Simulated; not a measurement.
# Neighbours in ZnPt₃, shell by shell

ZnPt₃ (space group Pm3̄m, No. 221), with a = 3.848 Å. The picture shows the structure after relaxing cell and atoms with LDA.

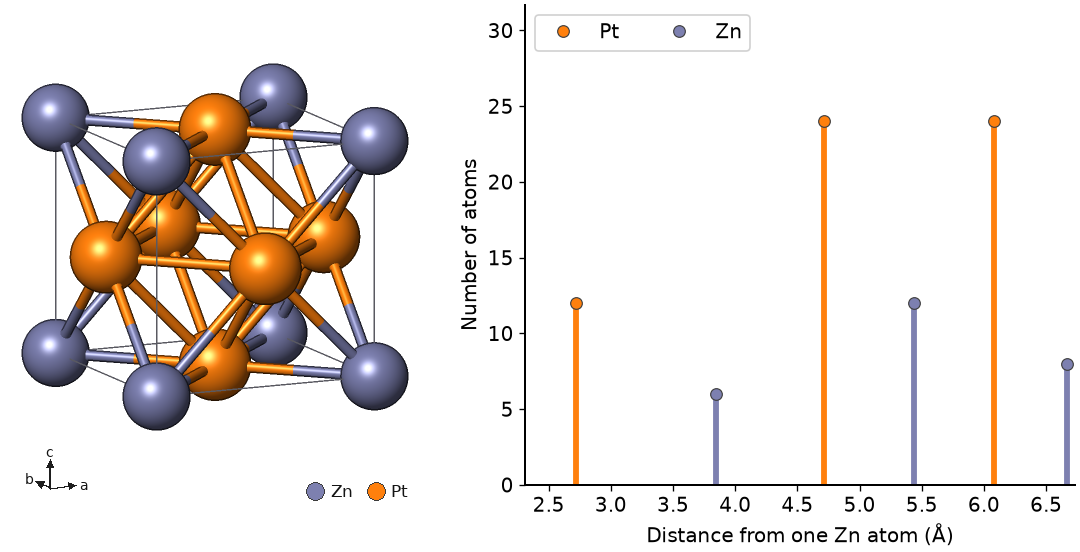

Counting outward from one Zn, the atoms come in shells: 12 Pt at 2.72 Å, 6 Zn at 3.85 Å, 24 Pt at 4.71 Å and 12 Zn at 5.44 Å. These are the distances at which a pair distribution function of the crystal peaks. The nearest other Zn atoms lie 3.85 Å away, 1.41 times as far as the first shell.

| distance (Å) | element | atoms |
| --- | --- | --- |
| 2.721 | Pt | 12 |
| 3.848 | Zn | 6 |
| 4.712 | Pt | 24 |
| 5.441 | Zn | 12 |
| 6.083 | Pt | 24 |
| 6.664 | Zn | 8 |

Whether ZnPt₃ takes this structure at room conditions isn't tested here.

Run time: 25 s on 1 thread of Arm Neoverse V2, shared host (cell relaxation, LDA, ZnPt3, 4 atoms, k-mesh 10×10×10, cutoff 420 eV).
